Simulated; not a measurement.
# Single-point calculation, with input and output: C₃H₉Ga

The run: single-point calculation of C₃H₉Ga. Method and program: RKS PBE-D4/def2-TZVP.

The geometry comes from this level: r2SCAN-D4/def2-SVP.

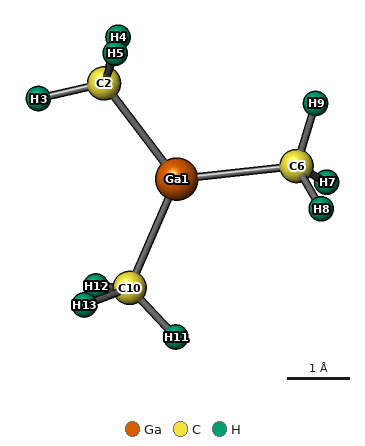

**Figure 1.** The structure as given in the input (ball-and-stick view, seen at a tilt; atoms are numbered from 1 in the order of the input). Sticks mark near contacts. Bond lengths as drawn: C–Ga 1.97 Å and C–H 1.10 Å.

### Results in brief

```csv
quantity,value
outcome,converged
total energy,−55624.8169 eV
mean-field energy,−55624.5937 eV
dispersion energy,−0.2232 eV
SCF solution under orbital rotations,stable
HOMO,−6.22 eV
LUMO,−1.32 eV
hardware,"4 threads of Arm Neoverse V2, 23 GiB of memory available, shared host"
wall time,1.6 s (CPU time 5.8 s)
peak memory,0.41 GiB
```

### Input
```yaml
crystal:
  periodic: [false, false, false]
  atoms:
    - {symbol: Ga, position_ang: [-0.000272, 0.000534, -0.008898]}
    - {symbol: C, position_ang: [1.971665, -0.023314, -0.015360]}
    - {symbol: H, position_ang: [2.399266, -1.036394, -0.062429]}
    - {symbol: H, position_ang: [2.356395, 0.469663, 0.894391]}
    - {symbol: H, position_ang: [2.360203, 0.558221, -0.868837]}
    - {symbol: C, position_ang: [-0.966984, 1.719523, -0.005724]}
    - {symbol: H, position_ang: [-1.567584, 1.810931, 0.916085]}
    - {symbol: H, position_ang: [-1.682278, 1.760844, -0.844889]}
    - {symbol: H, position_ang: [-0.304591, 2.596053, -0.070584]}
    - {symbol: C, position_ang: [-1.004913, -1.696286, 0.011087]}
    - {symbol: H, position_ang: [-2.096642, -1.560588, -0.019500]}
    - {symbol: H, position_ang: [-0.755119, -2.271961, 0.919286]}
    - {symbol: H, position_ang: [-0.709156, -2.327218, -0.844629]}
basis:
  gaussian: {orbitals: def2-TZVP, initial_orbitals: start.molden}
hamiltonian: {xc: pbe, dispersion: d4}
scf: {omitted_lower_state_checks: [starts]}
output: {orbitals: {seedname: orbitals}}
```

Launch command:
```bash
dft run in.yaml --threads 4 --pin off --events-out ev --progress --plain --max-ram 3916MiB
```

### What the program printed
```
Functional definition: PBE
  name "PBE"
  cite "Perdew, Burke & Ernzerhof, Phys. Rev. Lett. 77, 3865 (1996) doi:10.1103/PhysRevLett.77.3865"
  parent pbe
  parameter kappa = 0.804
  parameter beta = 0.06672455060314922
  exchange = pbe_x(kappa = kappa, mu = beta*pi^2/3)
  correlation = pbe_c(beta = beta)
these checks for a lower state are left out or cut short: starts
1304 factors; their error is unknown
mean field evaluation 1: about -55624.5167 eV, gradient 1.0e1 eV
mean field evaluation 2: about -55624.6310 eV, gradient 1.2e-1 eV
mean field evaluation 4: about -55624.5937 eV, gradient 2.7e-4 eV
mean field -55624.59367695 eV, -2044.1661139240 hartree, gradient 9.8e-6 eV, S^2 0.000000; 0 other end points of the search recorded, 0 dependent functions left out
reference -55624.59372414 eV, -2044.1661156583 hartree; 29, 29 occupied and 166, 166 virtual orbitals, 1304 factors
Total energy: -55624.81693071 eV, -2044.1743183484 hartree
Checks for a lower state left out: starts
```

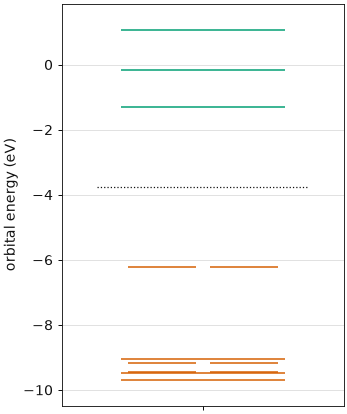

**Figure 2.** Orbital energies near the frontier; the dotted line parts filled from empty levels, and levels within 0.02 eV of each other stand side by side. Highest filled −6.22 eV, lowest empty −1.32 eV, 4.90 eV apart.
